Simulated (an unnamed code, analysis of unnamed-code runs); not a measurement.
## Where V_O puts its levels in the gap of YPO4 (I4_1/amd)

Charge states of V_O in YPO4 (I4_1/amd), set against the band edges. Model: a cell of 24 host atoms with 1 O taken out.

Main program and level: unnamed code; place-levels on LDA runs: charge-transition levels and formation energies with image-charge correction and potential alignment at the atomic sites.

## Step 1: The starting structure

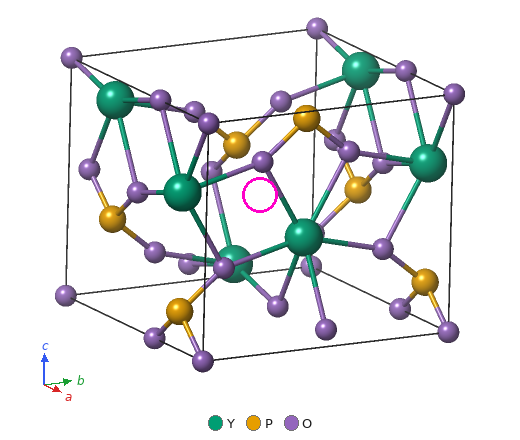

The starting structure, seen slightly off an axis (yttrium teal, phosphorus orange, oxygen purple). A ring marks the centre wherever it is empty. Bonds to atoms that aren't drawn are left out. Some periodic images of atoms are drawn too.

The cell holds 23 atoms: 4 Y, 4 P and 15 O. Its edges and angles: a = 6.812 Å, b = 6.812 Å, c = 5.961 Å, α = 90.0°, β = 90.0°, γ = 90.0°. It derives from YPO4 (space group I4_1/amd). Nearest the centre at fractional (0.176, 0.500, 0.589): P5 at 1.54 Å, Y2 at 2.27 Å, Y3 at 2.35 Å, O13 at 2.40 Å, O20 at 2.56 Å, O18 at 2.56 Å, O16 at 2.74 Å, O10 at 2.92 Å.

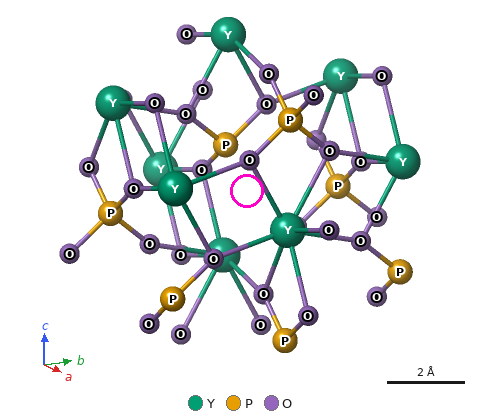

The atoms within 5 Å of the centre. A ring marks the centre wherever it is empty.

The host's dielectric constants go in as inputs: (3.21, 3.21, 3.63) for the electrons alone, (8.66, 8.66, 9.87) with the ions, from a response run on this crystal (DFPT, PBEsol) at that run's own cell.

The cell's shortest repeat is 6.0 Å.

## Step 2: The runs of each charge state

A transition level is the Fermi level at which two charge states cost the same, so each charge needs its own total energy, at its own relaxed structure.

Each atom starts 0.03 Å or so off its site in a random direction: a symmetric start keeps its symmetry, and would miss off-centre moves and Jahn–Teller distortions. Forces are taken at the zone centre alone. The cell holds 1 electron fewer than the neutral one, with a uniform background that keeps it neutral on the whole. The electron count is odd, so at least one spin is unpaired; this run locks the moment at 1 μB.

The sampling was tested on the host first: at the k-points planned (1x1x1 Gamma-centred) its energy lies 0.078 eV an atom from the dense-mesh value, so the final energies take a denser sampling.

One of the inputs; charge, spin and start change from state to state.

qp1_M1.relax_smeared/input.yaml reads:

```yaml
crystal:
  lattice:
    - [6.81200322, 0.0, 0.0]
    - [0.0, 6.81200322, 0.0]
    - [0.0, 0.0, 5.96132021]
  atoms:
    - { symbol: "Y", position: [0.0, 0.0, 0.0] }
    - { symbol: "Y", position: [0.5, 0.5, 0.5] }
    - { symbol: "Y", position: [0.0, 0.5, 0.25] }
    - { symbol: "Y", position: [0.5, 0.0, 0.75] }
    - { symbol: P, position: [0.0, 0.5, 0.75] }
    - { symbol: P, position: [0.5, 0.0, 0.25] }
    - { symbol: P, position: [0.0, 0.0, 0.5] }
    - { symbol: P, position: [0.5, 0.5, 0.0] }
    - { symbol: O, position: [0.0, 0.82377219, 0.33892027] }
    - { symbol: O, position: [0.5, 0.32377219, 0.83892027] }
    - { symbol: O, position: [0.17622781, 0.5, 0.58892027] }
    - { symbol: O, position: [0.67622781, 0.0, 0.08892027] }
    - { symbol: O, position: [0.32377219, 0.0, 0.08892027] }
    - { symbol: O, position: [0.82377219, 0.5, 0.58892027] }
    - { symbol: O, position: [0.0, 0.17622781, 0.33892027] }
    - { symbol: O, position: [0.5, 0.67622781, 0.83892027] }
    - { symbol: O, position: [0.32377219, 0.5, 0.16107973] }
    - { symbol: O, position: [0.82377219, 0.0, 0.66107973] }
    - { symbol: O, position: [0.0, 0.67622781, 0.91107973] }
    - { symbol: O, position: [0.5, 0.17622781, 0.41107973] }
    - { symbol: O, position: [0.0, 0.32377219, 0.91107973] }
    - { symbol: O, position: [0.5, 0.82377219, 0.41107973] }
    - { symbol: O, position: [0.17622781, 0.0, 0.66107973] }
    - { symbol: O, position: [0.67622781, 0.5, 0.16107973] }
  supercell: [1, 1, 1]
  defects: [{ vacancy: 10 }]
total_charge: 1
basis:
  ecutwfc: 420
  xc_grid: 2
hamiltonian:
  xc: lda
kpoints:
  mp_grid: { grid: [1, 1, 1] }
magnetization:
  spin_polarized: true
  initial_magnetization: 1
  spin_locking: { lock_magnetization: hard }
scf:
  occupations: { method: fermi_dirac, width: 0.01 }
  max_iter: 80
output:
  forces: true
  charged_corrections: { epsilon: [3.21, 3.21, 3.63], static_epsilon: [8.66, 8.66, 9.87] }
relax:
  f_tol: 0.01
  max_steps: 80
  random_displacement: { amplitude: 0.03, seed: 7 }
checkpoint:
  write: "../qp1_M1.relax_smeared.run"
  compress: false
  write_wavefunctions: true
  write_every: 100000
```

The run is started by

```bash
$ dft run input.yaml --threads 4 --pin off --max-ram 7536MiB --backend cpu --events-out ev --progress --plain --runs-dir out
```

The relaxed structure is kept and the sampling changed to a 2×2×2 shifted mesh.

The run of this state that the levels use, under LDA:

qp1_M1.point/input.yaml reads:

```yaml
crystal:
  checkpoint: "../qp1_M1.relax_smeared.run"
  host: checkpoint
total_charge: 1
basis:
  ecutwfc: 420
  xc_grid: 2
hamiltonian:
  xc: lda
kpoints:
  mp_grid: { grid: [2, 2, 2], shift: [0.5, 0.5, 0.5] }
magnetization:
  spin_polarized: true
  initial_magnetization: 1
  spin_locking: { lock_magnetization: hard }
scf:
  occupations: { method: fermi_dirac, width: 0.01 }
  max_iter: 80
output:
  forces: true
  eigenvalues: true
  charged_corrections:
    epsilon: [3.21, 3.21, 3.63]
    static_epsilon: [8.66, 8.66, 9.87]
    defect_position: [0.176228, 0.5, 0.58892]
  eigenstates: { localisation: true }
  populations: true
  efg: {}
  band_densities: [{ bands: [v1, v1] }, { bands: [c1, c1] }]
  write_density: true
  write_potential: true
  volumetric_format: npy
checkpoint:
  write: "../qp1_M1.point.run"
  compress: false
  write_wavefunctions: false
  write_every: 100000
```

Relaxations under LDA at the zone centre alone; times on 4 threads of Intel Xeon 6975P-C (Granite Rapids), shared host:

| charge | moment (μB) | occupations | outcome | steps | largest displacement against the far atoms (Å) | time |
| --- | --- | --- | --- | --- | --- | --- |
| +1 | 1 | fermi-dirac | converged | 7 | 0.21 | 5 s |
| 0 | 0 | fermi-dirac | converged | 8 | 0.22 | 3.3 s |

Single points under LDA at a 2×2×2 shifted mesh; times on 4 threads of Intel Xeon 6975P-C (Granite Rapids), shared host:

| charge | moment (μB) | occupations | outcome | time |
| --- | --- | --- | --- | --- |
| +1 | 1 | fermi-dirac | converged | 8.9 s |
| 0 | 0 | fermi-dirac | converged | 2.7 s |

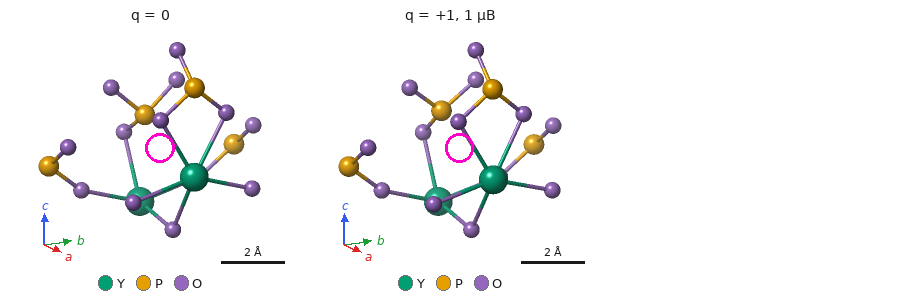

The structures near the centre after relaxation with LDA, by charge. A ring marks the centre wherever it is empty.

Distances (Å) from the ideal centre to the nearest atoms after relaxation with LDA:

| charge | moment (μB) | 1. | 2. | 3. | 4. | 5. | 6. |
| --- | --- | --- | --- | --- | --- | --- | --- |
| 0 | 0 | P 1.34 | Y 2.31 | O 2.38 | Y 2.42 | O 2.49 | O 2.49 |
| +1 | 1 | P 1.55 | Y 2.32 | O 2.38 | Y 2.45 | O 2.51 | O 2.51 |

## Step 3: Placing the levels, LDA

A charged cell interacts with its images and the background, and its potential has another zero than the host's. place-levels removes the first by a point-charge model, screened by the static dielectric constant since the ions have relaxed around the charge, and the second by comparing potentials at atoms far from the defect.

The host is a run of the defect-free crystal in the same cutoffs, grids and k-points, so that basis and sampling errors cancel in part in the differences. Its band edges come from a run of the primitive cell that searches the zone for them. Chemical potentials are energies per atom of O (O2 molecule), run with the same functional and cutoff.

levels.point.yaml reads:

```yaml
host:
  run: host.point.run
  levels_from: { run: edges.point.run }
states: [qp1_M1.point.run, q0.point.run]
geometry_from:
  qp1_M1.point.run: qp1_M1.relax_smeared.run
  q0.point.run: q0.relax_smeared.run
  host.point.run: host.relax.run
chemical_potentials:
  O:
    energy: -552.351713
    dataset: "<sha256 of the dataset>"
epsilon: [3.21, 3.21, 3.63]
static_epsilon: [8.66, 8.66, 9.87]
vertical:
  - { from: qp1_M1.point.run, to: qp1_M1.point_neutral.run }
```

The run is started by

```bash
$ dft place-levels levels.point.yaml -- --threads 4 --pin off --max-ram 7536MiB
```

Numbers of over 12 decimals in the logs are rounded to 6 here.

What it wrote:

```text
[... repeated set-up lines and file paths are left out, and long positions are rounded to six places ...]
(+1/0) 0.902 eV above the valence edge, 4.992 eV under the conduction edge
formation energy of charge +1: +4.531 eV with the Fermi level at the valence edge
formation energy of charge 0: +5.433 eV with the Fermi level at the valence edge
vertical +1 to 0: no energy, since no alignment is typed
  the change from vertical[0].from (qp1_M1.point.run) to vertical[0].to (qp1_M1.point_neutral.run): by its potential at epsilon [3.21, 3.21, 3.63] it stands at 0.065 0.499 0.656, with an rms radius of about 1.1 Å (0.7 0.1 0.8 Å across the planes of the cell's [...]
  edges by lda of host.levels_from (edges.point.run), its mesh sampled to repeats of 33.99 Å (the valence edge +0.195 eV and the conduction edge -0.202 eV from those of the host's own run), gap 5.894 eV; the host is sampled to repeats of 18.10 Å
  the defect's cells are sampled to repeats of 18.10 Å, like sampling
  charge +1: -26255.5292 eV with its correction of +0.151 eV, at epsilon [8.66, 8.66, 9.87], aligned at sites: -0.1905 eV, mean over 12 atomic sites at or beyond 2.98 Å from the host's site at [0.1788, 0.5000, 0.5943] by the defect at [0.1762, 0.5000, [...]
  charge 0: +0.000 eV for its dipole among its images, +0.046 omitted
  of states[0] (qp1_M1.point.run): its alignment with the host at atomic sites is doubtful: the mean over the far sites moves by +0.1186 eV from their farther parts to their nearer, more than 0.05 eV. [...]
  of states[1] (q0.point.run): its displacements don't fall off away from the defect: farther atoms stand 0.018 Å off the host's places. [...]
  of vertical[0].from (qp1_M1.point.run): its displacements don't fall off away from the defect: farther atoms stand 0.054 Å off the host's places. [...]
  of vertical[0].to (qp1_M1.point_neutral.run): its displacements don't fall off away from the defect: farther atoms stand 0.054 Å off the host's places. [...]
```

Wall time 0.12 s (4 threads of Intel Xeon 6975P-C (Granite Rapids), shared host).

Levels between the charges placed, in eV above the valence top:

|  | gap (eV) | (+1/0) |
| --- | --- | --- |
| LDA | 5.89 | 0.90 |

Corrections by state:

| charge | moment (μB) | image terms and alignment (eV) | band filling (eV) | ε used | over the lowest of its charge, as the program ranks them, band filling apart (eV) |
| --- | --- | --- | --- | --- | --- |
| +1 | 1.0 | 0.151 | - | principal values (8.66, 8.66, 9.87) | 0.000 |
| 0 | 0.0 | 0.000 | - | - | 0.000 |

The charged structures listed were also run neutral, and place-levels reads from each pair, by the potential or the spins, how wide the charge is by which they differ; that can be the carrier of either run.

| charge | rms radius (Å) | spread where it is widest against the cell (Å) | wide from (Å) | reading |
| --- | --- | --- | --- | --- |
| +1 | 1.1 | 0.83 | 1.03 | narrow |

The neutral runs of these pairs need not share the spin of the lowest neutral state, and very wide values only mean spread over the cell.

From the program's caveats on the states, each cut to its opening words:

- charge +1 (1 μB): its alignment with the host at atomic sites is doubtful: the mean over the far sites moves by +0.1186 eV from their farther parts to their nearer, more than [...]
- charge +1 (1 μB): the host's ions (past the first shell or, of a walk that freed a part, those that it held) aren't shown at rest: they stand up to 0.223 Å off their sites, 2.18 [...]
- charge +1 (1 μB): its displacements don't fall off away from the defect: farther atoms stand 0.054 Å off the host's places
- charge 0: its displacements don't fall off away from the defect: farther atoms stand 0.018 Å off the host's places

Chemical potentials of the elements' reference phases, run alike. Formation energy by charge state (elemental references; gap 5.89 eV):

| charge | at valence top (eV) | at conduction bottom (eV) | correction included (eV) |
| --- | --- | --- | --- |
| +1 | 4.53 | 10.43 | 0.15 |
| 0 | 5.43 | 5.43 | 0.00 |

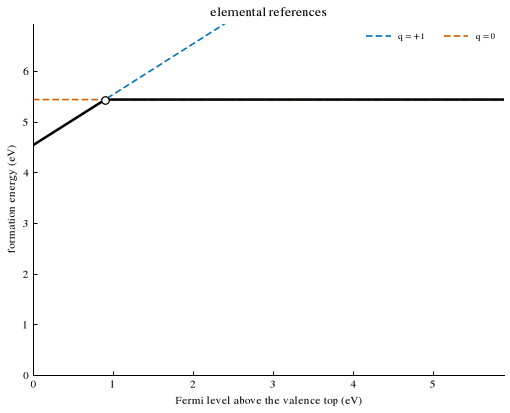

Formation energy against Fermi level; the thick line follows the lowest charge state and circles mark the transition levels.

Charge transition levels, in eV, zero at the valence-band top of the host:

|  | conduction bottom | valence top |
| --- | --- | --- |
| V_O | 5.89 | 0.00 |

|  | level | energy (eV) |
| --- | --- | --- |
| V_O | (+1/0) | 0.90 |

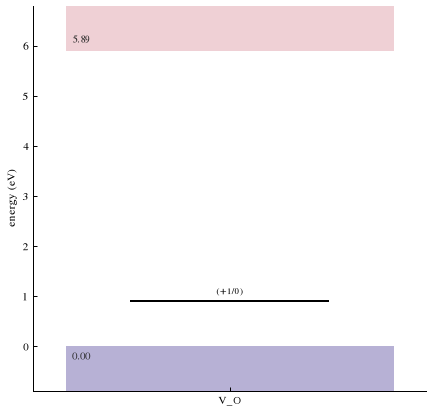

Charge transition levels. Shaded: valence and conduction bands.

## Step 4: Results

| Property | Result |
| --- | --- |
| gap of the host | 5.89 eV (LDA) |
| level (plus 1/0) | 0.90 eV above the valence top |
| lowest of the charges placed, just above the valence top (0.02 eV) | +1 |
| lowest of the charges placed, just below the conduction bottom (0.02 eV) | 0 |
| lowest formation energy at mid-gap of the charges run, elemental references | 5.43 eV |

What this shows: Of the charges placed (0 and +1), the lowest changes at 0.90 eV (+1/0) above the valence top, in a gap of 5.89 eV. Charges above +1 and below 0 were not placed, so these runs say nothing of levels that involve them. States placed: +1 at 1 μB; 0 at 0 μB. Other spin states or structures, where not listed, weren't placed. The program doubts the alignment of potentials for at least one state, a sign that the cell is small. Limits: the images are only 6.0 Å apart; LDA makes the gap too small and tends to spread out bound carriers; where a gas molecule sets a chemical potential or the host's formation energy, its binding is uncorrected; force components of up to 0.83 eV/Å remain in a run at the final settings.

[Logs are printed without paths, hosts, clocks, repeated set-up lines and the standing remarks that a program may print on its own settings, such as how far it seeks lower states.]

[Hosts, paths, dates, database ids (printed as entryN), source tags and the programs' standing remarks are cut or masked in the printed files.]

[Where a table of states has a column of steps, it counts the stored structures, which are thinned; the runs took as many ionic steps or more.]

[A defect's name tells the site on which it was built; relaxed atoms can leave that site.]

[For some hosts the program warned that the k-mesh of the response run may be too coarse for force constants and the static dielectric constant; such warnings are not shown here.]
